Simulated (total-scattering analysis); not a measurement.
# Liquid CsI: G(r) peak by peak

512 atoms of liquid CsI at 1600 K were simulated by classical molecular dynamics, Lennard-Jones and Coulomb ion parameters for SPC/E (Joung and Cheatham, J. Phys. Chem. B 112, 9020 (2008)), full charges. The density is 2.27 g/cm³. All curves are averages over 5.2 ps.

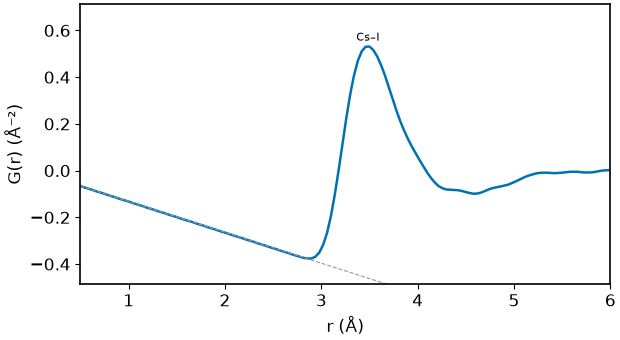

Here the peak at 3.48 Å comes mainly from Cs–I pairs. Each Cs has 4.3 I neighbours up to 5.48 Å, the first minimum of that pair's own function. The dashed line is −4πρ₀r, with 0.0105 atoms per Å³; G(r) runs along it at small r, where there are no pairs. The curve includes the broadening of a measurement up to Q = 25 Å⁻¹ with a Lorch window. It is the one for X-rays.

Measured cost: 45 s on 1 thread of Arm Neoverse V2, shared host (LAMMPS, dynamics of 29500 steps in all, CsI, 512 atoms).
